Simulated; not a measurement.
# Fe₂As: which moments are parallel?

Fe₂As, tetragonal, space group P4/nmm (No. 129). Collinear spins, PBEsol. Red arrows stand for moments up, blue ones for moments down; the arrows' direction in space is only a way to draw them. Other atoms are drawn small. Thin lines mark a cell that repeats in the calculation.

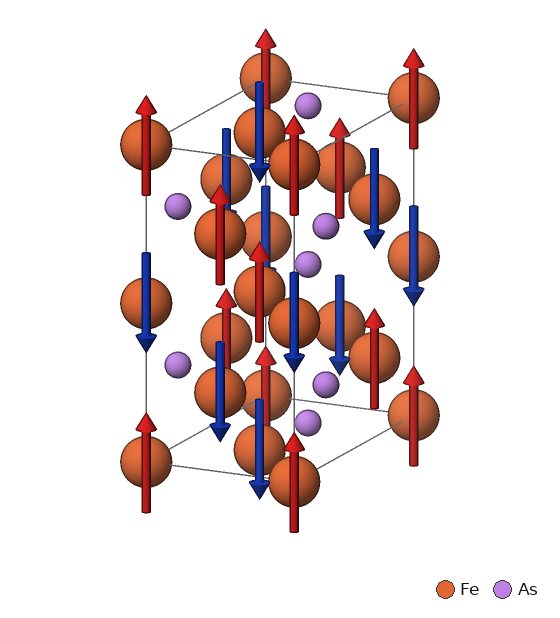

The Fe atoms carry 0.94 to 2.29 μB each, as the program attributes them to the atoms. Counted once each, as many moments point up as down, so the order is antiferromagnetic; the picture shows some atoms more than once. One run doesn't tell whether another order has a lower energy.

The run (SCF, PBEsol, spin-polarised, Fe2As, 12 atoms, k-mesh 12×6×8, cutoff 420 eV) took 1.9 min on 4 threads of Arm Neoverse V1, shared host.
